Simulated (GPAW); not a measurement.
# X-ray absorption near the K edge of Zn

Zn, cubic, space group Fm3̄m (No. 225), a = 3.930 Å. Nearest to the absorbing atom are 12 Zn at 2.78 Å. GPAW gave the spectrum, with LDA and dipole transitions into the empty bands. One of the 8 atoms of the repeated cell carries a core hole, and the excited electron sits in the lowest empty state. The lines are broadened by a Gaussian of 1.67 eV full width that widens to 3.5 eV at 25 eV.

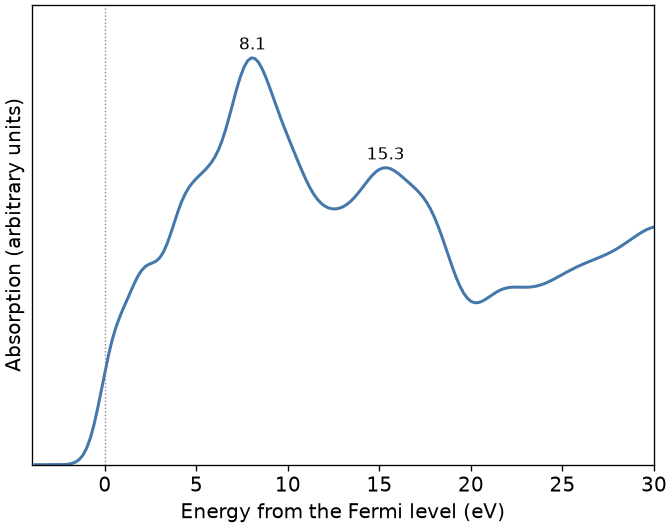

## Questions

1. At what energy does the absorption peak in the range shown?
2. Which states does this edge probe?

## Answers

1. 8.1 eV above the Fermi level.
2. The curve maps the empty p states around the Zn atom, as the electron comes from a 1s level.

The cell is small for a core hole: its images are 5.6 Å away. Zn normally takes another structure (P6₃/mmc).

The underlying crystal structure is not the ambient form of Zn, or its cell was measured under non-ambient conditions.

Values given without a source come from calculations.

What the underlying runs cost (GPAW, LDA, Zn, cutoff 430 eV), all on 2 MPI ranks of Arm Neoverse V2, shared host:

| run | atoms | k-mesh | spectrum's k-mesh | empty bands | core hole | wall time |
| --- | --- | --- | --- | --- | --- | --- |
| SCF | 1 | 11×11×11 | – | – | – | 4.8 s |
| core-level spectrum | 8 | 6×6×6 | 6×6×6 | 75 | XCH | 92 s |
